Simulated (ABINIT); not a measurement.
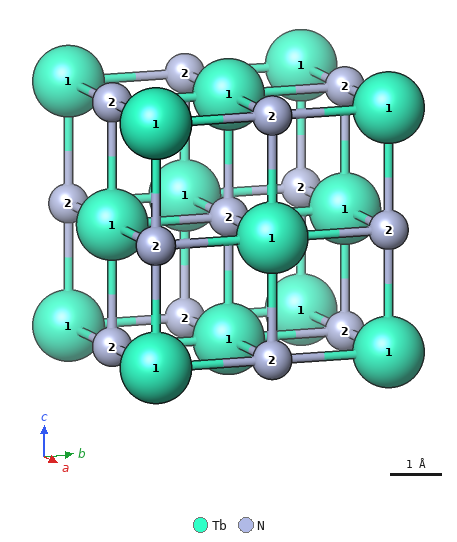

Figure 1. The input geometry (ball-and-stick view of the cell 4 times as large as that of the calculation, set on its symmetry axes, seen slightly off an axis; atoms are numbered from 1 in the order of the input). Near neighbours in the crystal (not all of them lie inside the picture): Tb has 6 N at 2.47 Å; N has 6 Tb at 2.47 Å.

TbN: phonon calculation (part 1 of 4)

- system: TbN (Fm-3m, 2 atoms in the cell)
- method: Kohn-Sham DFT of a periodic cell, PBE, JTH PAW PBE v2.0, spin-polarised (ABINIT 10.8.3)

The structure derives from an entry of the Crystallography Open Database.

### Input file
```
# Datasets
ndtset 2

# Pseudopotentials
pp_dirpath "./"
pseudos "Tb.GGA_PBE-JTH.xml, N.GGA_PBE-JTH.xml"

# Structure
acell 3*1.0 Angstrom
rprim
     0.0000000000     2.4665000000     2.4665000000
     2.4665000000     0.0000000000     2.4665000000
     2.4665000000     2.4665000000     0.0000000000
ntypat 2
znucl 65 7
natom 2
typat 1 2
xred
            0.0            0.0            0.0
            1/2            1/2            1/2

# Plane-wave basis
ecut 598.650497 eV
pawecutdg 44.0
pawxcdev 0

# k points
ngkpt 4 4 4
nshiftk 4
shiftk
     0.5000000000     0.5000000000     0.5000000000
     0.5000000000     0.0000000000     0.0000000000
     0.0000000000     0.5000000000     0.0000000000
     0.0000000000     0.0000000000     0.5000000000

# Exchange and correlation
ixc 11

# Bands and occupations
nband 25
occopt 3
tsmear 0.05 eV

# Spin
nsppol 2
spinat
     0.0000000000     0.0000000000     6.0000000000
     0.0000000000     0.0000000000     0.0000000000

# SCF cycle
nstep 80

# Output
prteig 0
prtebands 0
prtwf 0
prtden 0
prtpot 0

# Dataset 1: ground state
kptopt1 1
tolvrs1 1.0e-11
prtwf1 1
tolwfr1 1.0e-14
nbdbuf1 4
nline1 6

# Dataset 2: response at q = 0 to atomic displacements
rfphon2 1
rfatpol2 1 2
rfdir2 1 1 1
getwfk2 1
kptopt2 2
nqpt2 1
qpt2 0.0 0.0 0.0
tolvrs2 1.0e-8
```

### File mrgddb.in
```
merged_DDB
TbN
2
runo_DS1_DDB
runo_DS2_DDB
```

### File anaddb.abi
```
ddb_filepath "merged_DDB"
output_file "anaddb.abo"
outdata_prefix "ana"
asr 2
chneut 0
dipdip 0
dieflag 0
enunit 0
eivec 1
nph1l 1
qph1l 0.0 0.0 0.0 1.0
```

Run on 1 thread of Intel Xeon (Sapphire Rapids), 32 GiB of memory available, shared host.

Launch command:
```bash
abinit run.abi > log 2>&1
mrgddb < mrgddb.in > mrgddb.log 2>&1
anaddb anaddb.abi > anaddb.log 2>&1
```

### The program's output
```
.Version 10.8.3 of ABINIT
 DATASET    1 : space group Fm -3 m (#225); Bravais cF (face-center cubic)
================================================================================
 Values of the parameters that define the memory need for DATASET  1.
     intxc =       0    ionmov =       0      iscf =      17    lmnmax =      32
     lnmax =       8     mgfft =      30  mpssoang =       4    mqgrid =    3001
     natom =       2  nloc_mem =       2    nspden =       2   nspinor =       1
    nsppol =       2      nsym =      48    n1xccc =       1    ntypat =       2
    occopt =       3   xclevel =       2
       mpw =        1005          nfft =       27000          nkpt =          10
 PAW method is used; the additional fine FFT grid is defined by:
   mgfftf=        40    nfftf =     64000
================================================================================
================================================================================

 DATASET    2 : space group Fm -3 m (#225); Bravais cF (face-center cubic)
================================================================================
 Values of the parameters that define the memory need for DATASET  2 (RF).
     intxc =       0      iscf =       7    lmnmax =      32     lnmax =       8
     mgfft =      30  mpssoang =       4    mqgrid =    3001     natom =       2
  nloc_mem =       2    nspden =       2   nspinor =       1    nsppol =       2
      nsym =      48    n1xccc =       1    ntypat =       2    occopt =       3
   xclevel =       2
      nfft =       27000          nkpt =         128
================================================================================
================================================================================

--------------------------------------------------------------------------------
------------- Echo of variables that govern the present computation ------------
--------------------------------------------------------------------------------
 -outvars: echo values of preprocessed input variables --------
            acell      1.8897261259E+00  1.8897261259E+00  1.8897261259E+00 Bohr
              amu      1.58925340E+02  1.40067400E+01
             ecut      2.20000000E+01 Hartree
           getwfk1          0
           getwfk2          1
             iscf1         17
             iscf2          7
              ixc          11
           jdtset        1    2
                       outvar_i_n : Printing only first  50 k-points.
           kptopt1          1
           kptopt2          2
         kptrlatt        4   -4    4     -4    4    4     -4   -4    4
          kptrlen      3.72880759E+01
            natom           2
            nband1         25
            nband2         25
           nbdbuf1          4
           nbdbuf2          2
           ndtset           2
            ngfft          30      30      30
          ngfftdg          40      40      40
             nkpt1         10
             nkpt2        128
            nline1          6
            nline2          4
             nqpt1          0
             nqpt2          1
           nspden           2
           nsppol           2
            nstep          80
             nsym          48
           ntypat           2
                       prtocc : prtvol=0, do not print more k-points.
                       1.000000  1.000000  1.000000  1.000000  1.000000  1.000000
                       1.000000  1.000000  1.000000  1.000000  1.000000  1.000000
                       0.000000  0.000000  0.000000  0.000000  0.000000  0.000000
                       0.000000  0.000000  0.000000  0.000000  0.000000  0.000000
                       0.000000
                       1.000000  1.000000  1.000000  1.000000  1.000000  1.000000
                       1.000000  1.000000  1.000000  1.000000  1.000000  1.000000
                       0.000000  0.000000  0.000000  0.000000  0.000000  0.000000
                       0.000000  0.000000  0.000000  0.000000  0.000000  0.000000
                       0.000000
                       1.000000  1.000000  1.000000  1.000000  1.000000  1.000000
                       1.000000  1.000000  1.000000  1.000000  1.000000  1.000000
                       0.000000  0.000000  0.000000  0.000000  0.000000  0.000000
                       0.000000  0.000000  0.000000  0.000000  0.000000  0.000000
                       0.000000
                       1.000000  1.000000  1.000000  1.000000  1.000000  1.000000
                       1.000000  1.000000  1.000000  1.000000  1.000000  1.000000
                       0.000000  0.000000  0.000000  0.000000  0.000000  0.000000
                       0.000000  0.000000  0.000000  0.000000  0.000000  0.000000
                       0.000000
                       1.000000  1.000000  1.000000  1.000000  1.000000  1.000000
                       1.000000  1.000000  1.000000  1.000000  1.000000  1.000000
                       0.000000  0.000000  0.000000  0.000000  0.000000  0.000000
                       0.000000  0.000000  0.000000  0.000000  0.000000  0.000000
                       0.000000
                       1.000000  1.000000  1.000000  1.000000  1.000000  1.000000
                       1.000000  1.000000  1.000000  1.000000  1.000000  1.000000
                       0.000000  0.000000  0.000000  0.000000  0.000000  0.000000
                       0.000000  0.000000  0.000000  0.000000  0.000000  0.000000
                       0.000000
                       1.000000  1.000000  1.000000  1.000000  1.000000  1.000000
                       1.000000  1.000000  1.000000  1.000000  1.000000  1.000000
                       0.000000  0.000000  0.000000  0.000000  0.000000  0.000000
                       0.000000  0.000000  0.000000  0.000000  0.000000  0.000000
                       0.000000
                       1.000000  1.000000  1.000000  1.000000  1.000000  1.000000
                       1.000000  1.000000  1.000000  1.000000  1.000000  1.000000
                       0.000000  0.000000  0.000000  0.000000  0.000000  0.000000
                       0.000000  0.000000  0.000000  0.000000  0.000000  0.000000
                       0.000000
                       1.000000  1.000000  1.000000  1.000000  1.000000  1.000000
                       1.000000  1.000000  1.000000  1.000000  1.000000  1.000000
                       0.000000  0.000000  0.000000  0.000000  0.000000  0.000000
                       0.000000  0.000000  0.000000  0.000000  0.000000  0.000000
                       0.000000
                       1.000000  1.000000  1.000000  1.000000  1.000000  1.000000
                       1.000000  1.000000  1.000000  1.000000  1.000000  1.000000
                       0.000000  0.000000  0.000000  0.000000  0.000000  0.000000
                       0.000000  0.000000  0.000000  0.000000  0.000000  0.000000
                       0.000000
                       1.000000  1.000000  1.000000  1.000000  1.000000  1.000000
                       1.000000  1.000000  1.000000  1.000000  1.000000  1.000000
                       0.000000  0.000000  0.000000  0.000000  0.000000  0.000000
                       0.000000  0.000000  0.000000  0.000000  0.000000  0.000000
                       0.000000
                       1.000000  1.000000  1.000000  1.000000  1.000000  1.000000
                       1.000000  1.000000  1.000000  1.000000  1.000000  1.000000
                       0.000000  0.000000  0.000000  0.000000  0.000000  0.000000
                       0.000000  0.000000  0.000000  0.000000  0.000000  0.000000
                       0.000000
                       1.000000  1.000000  1.000000  1.000000  1.000000  1.000000
                       1.000000  1.000000  1.000000  1.000000  1.000000  1.000000
                       0.000000  0.000000  0.000000  0.000000  0.000000  0.000000
                       0.000000  0.000000  0.000000  0.000000  0.000000  0.000000
                       0.000000
                       1.000000  1.000000  1.000000  1.000000  1.000000  1.000000
                       1.000000  1.000000  1.000000  1.000000  1.000000  1.000000
                       0.000000  0.000000  0.000000  0.000000  0.000000  0.000000
                       0.000000  0.000000  0.000000  0.000000  0.000000  0.000000
                       0.000000
                       1.000000  1.000000  1.000000  1.000000  1.000000  1.000000
                       1.000000  1.000000  1.000000  1.000000  1.000000  1.000000
                       0.000000  0.000000  0.000000  0.000000  0.000000  0.000000
                       0.000000  0.000000  0.000000  0.000000  0.000000  0.000000
                       0.000000
                       1.000000  1.000000  1.000000  1.000000  1.000000  1.000000
                       1.000000  1.000000  1.000000  1.000000  1.000000  1.000000
                       0.000000  0.000000  0.000000  0.000000  0.000000  0.000000
                       0.000000  0.000000  0.000000  0.000000  0.000000  0.000000
                       0.000000
                       1.000000  1.000000  1.000000  1.000000  1.000000  1.000000
                       1.000000  1.000000  1.000000  1.000000  1.000000  1.000000
                       0.000000  0.000000  0.000000  0.000000  0.000000  0.000000
                       0.000000  0.000000  0.000000  0.000000  0.000000  0.000000
                       0.000000
                       1.000000  1.000000  1.000000  1.000000  1.000000  1.000000
                       1.000000  1.000000  1.000000  1.000000  1.000000  1.000000
                       0.000000  0.000000  0.000000  0.000000  0.000000  0.000000
                       0.000000  0.000000  0.000000  0.000000  0.000000  0.000000
                       0.000000
                       1.000000  1.000000  1.000000  1.000000  1.000000  1.000000
                       1.000000  1.000000  1.000000  1.000000  1.000000  1.000000
                       0.000000  0.000000  0.000000  0.000000  0.000000  0.000000
                       0.000000  0.000000  0.000000  0.000000  0.000000  0.000000
                       0.000000
                       1.000000  1.000000  1.000000  1.000000  1.000000  1.000000
                       1.000000  1.000000  1.000000  1.000000  1.000000  1.000000
                       0.000000  0.000000  0.000000  0.000000  0.000000  0.000000
                       0.000000  0.000000  0.000000  0.000000  0.000000  0.000000
                       0.000000
                       1.000000  1.000000  1.000000  1.000000  1.000000  1.000000
                       1.000000  1.000000  1.000000  1.000000  1.000000  1.000000
                       0.000000  0.000000  0.000000  0.000000  0.000000  0.000000
                       0.000000  0.000000  0.000000  0.000000  0.000000  0.000000
                       0.000000
                       1.000000  1.000000  1.000000  1.000000  1.000000  1.000000
                       1.000000  1.000000  1.000000  1.000000  1.000000  1.000000
                       0.000000  0.000000  0.000000  0.000000  0.000000  0.000000
                       0.000000  0.000000  0.000000  0.000000  0.000000  0.000000
                       0.000000
                       1.000000  1.000000  1.000000  1.000000  1.000000  1.000000
                       1.000000  1.000000  1.000000  1.000000  1.000000  1.000000
                       0.000000  0.000000  0.000000  0.000000  0.000000  0.000000
                       0.000000  0.000000  0.000000  0.000000  0.000000  0.000000
                       0.000000
                       1.000000  1.000000  1.000000  1.000000  1.000000  1.000000
                       1.000000  1.000000  1.000000  1.000000  1.000000  1.000000
                       0.000000  0.000000  0.000000  0.000000  0.000000  0.000000
                       0.000000  0.000000  0.000000  0.000000  0.000000  0.000000
                       0.000000
                       1.000000  1.000000  1.000000  1.000000  1.000000  1.000000
                       1.000000  1.000000  1.000000  1.000000  1.000000  1.000000
                       0.000000  0.000000  0.000000  0.000000  0.000000  0.000000
                       0.000000  0.000000  0.000000  0.000000  0.000000  0.000000
                       0.000000
                       1.000000  1.000000  1.000000  1.000000  1.000000  1.000000
                       1.000000  1.000000  1.000000  1.000000  1.000000  1.000000
                       0.000000  0.000000  0.000000  0.000000  0.000000  0.000000
                       0.000000  0.000000  0.000000  0.000000  0.000000  0.000000
                       0.000000
                       1.000000  1.000000  1.000000  1.000000  1.000000  1.000000
                       1.000000  1.000000  1.000000  1.000000  1.000000  1.000000
                       0.000000  0.000000  0.000000  0.000000  0.000000  0.000000
                       0.000000  0.000000  0.000000  0.000000  0.000000  0.000000
                       0.000000
                       1.000000  1.000000  1.000000  1.000000  1.000000  1.000000
                       1.000000  1.000000  1.000000  1.000000  1.000000  1.000000
                       0.000000  0.000000  0.000000  0.000000  0.000000  0.000000
                       0.000000  0.000000  0.000000  0.000000  0.000000  0.000000
                       0.000000
                       1.000000  1.000000  1.000000  1.000000  1.000000  1.000000
                       1.000000  1.000000  1.000000  1.000000  1.000000  1.000000
                       0.000000  0.000000  0.000000  0.000000  0.000000  0.000000
                       0.000000  0.000000  0.000000  0.000000  0.000000  0.000000
                       0.000000
                       1.000000  1.000000  1.000000  1.000000  1.000000  1.000000
                       1.000000  1.000000  1.000000  1.000000  1.000000  1.000000
                       0.000000  0.000000  0.000000  0.000000  0.000000  0.000000
                       0.000000  0.000000  0.000000  0.000000  0.000000  0.000000
                       0.000000
                       1.000000  1.000000  1.000000  1.000000  1.000000  1.000000
                       1.000000  1.000000  1.000000  1.000000  1.000000  1.000000
                       0.000000  0.000000  0.000000  0.000000  0.000000  0.000000
                       0.000000  0.000000  0.000000  0.000000  0.000000  0.000000
                       0.000000
                       1.000000  1.000000  1.000000  1.000000  1.000000  1.000000
                       1.000000  1.000000  1.000000  1.000000  1.000000  1.000000
                       0.000000  0.000000  0.000000  0.000000  0.000000  0.000000
                       0.000000  0.000000  0.000000  0.000000  0.000000  0.000000
                       0.000000
                       1.000000  1.000000  1.000000  1.000000  1.000000  1.000000
                       1.000000  1.000000  1.000000  1.000000  1.000000  1.000000
                       0.000000  0.000000  0.000000  0.000000  0.000000  0.000000
                       0.000000  0.000000  0.000000  0.000000  0.000000  0.000000
                       0.000000
                       1.000000  1.000000  1.000000  1.000000  1.000000  1.000000
                       1.000000  1.000000  1.000000  1.000000  1.000000  1.000000
                       0.000000  0.000000  0.000000  0.000000  0.000000  0.000000
                       0.000000  0.000000  0.000000  0.000000  0.000000  0.000000
                       0.000000
                       1.000000  1.000000  1.000000  1.000000  1.000000  1.000000
                       1.000000  1.000000  1.000000  1.000000  1.000000  1.000000
                       0.000000  0.000000  0.000000  0.000000  0.000000  0.000000
                       0.000000  0.000000  0.000000  0.000000  0.000000  0.000000
                       0.000000
                       1.000000  1.000000  1.000000  1.000000  1.000000  1.000000
                       1.000000  1.000000  1.000000  1.000000  1.000000  1.000000
                       0.000000  0.000000  0.000000  0.000000  0.000000  0.000000
                       0.000000  0.000000  0.000000  0.000000  0.000000  0.000000
                       0.000000
                       1.000000  1.000000  1.000000  1.000000  1.000000  1.000000
                       1.000000  1.000000  1.000000  1.000000  1.000000  1.000000
                       0.000000  0.000000  0.000000  0.000000  0.000000  0.000000
                       0.000000  0.000000  0.000000  0.000000  0.000000  0.000000
                       0.000000
                       1.000000  1.000000  1.000000  1.000000  1.000000  1.000000
                       1.000000  1.000000  1.000000  1.000000  1.000000  1.000000
                       0.000000  0.000000  0.000000  0.000000  0.000000  0.000000
                       0.000000  0.000000  0.000000  0.000000  0.000000  0.000000
                       0.000000
                       1.000000  1.000000  1.000000  1.000000  1.000000  1.000000
                       1.000000  1.000000  1.000000  1.000000  1.000000  1.000000
                       0.000000  0.000000  0.000000  0.000000  0.000000  0.000000
                       0.000000  0.000000  0.000000  0.000000  0.000000  0.000000
                       0.000000
                       1.000000  1.000000  1.000000  1.000000  1.000000  1.000000
```

Cost: the PBE phonon run behind this took 7 min of wall time on one thread of Intel Xeon Platinum 8488C (Sapphire Rapids). The machine was shared with other jobs, which can slow a run.
